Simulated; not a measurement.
# Spin waves in KNiF₃

KNiF₃ (space group Pm3̄m, No. 221); a = 4.000 Å. Magnons computed with PBEsol with a Hubbard term (U − J = 6.0 eV on Ni, a chosen value on which the result depends), from exchange couplings between the atomic moments.

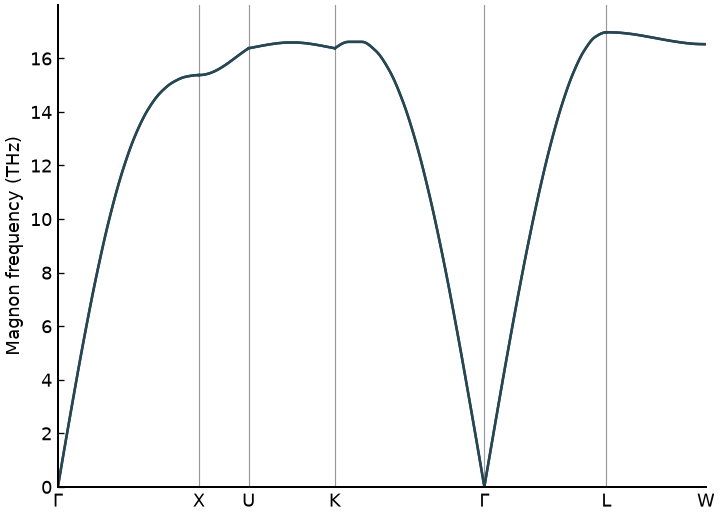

The order computed is antiferromagnetic, with moments of 1.72 μB on Ni. It is the lowest of the few orders that were tried for this material, which needn't be the order found in nature. Two branches, one for each magnetic atom of the cell and coinciding, reach up to 16.97 THz, at L. From Γ towards X the energy starts out roughly in proportion to the wavevector, as it should in an antiferromagnet. The path runs in the Brillouin zone of the magnetic cell, which is smaller than that of the crystal. The calculation knows no magnetic anisotropy, which would open a small gap at Γ.

Measured cost: 89 s on 8 threads of Arm Neoverse V2, shared host (SCF, exchange couplings and bands, from a saved state, PBEsol+U, spin-polarised, KNiF3, 10 atoms, k-mesh 4×8×8, cutoff 420 eV). The earlier runs whose files it reads are not counted.
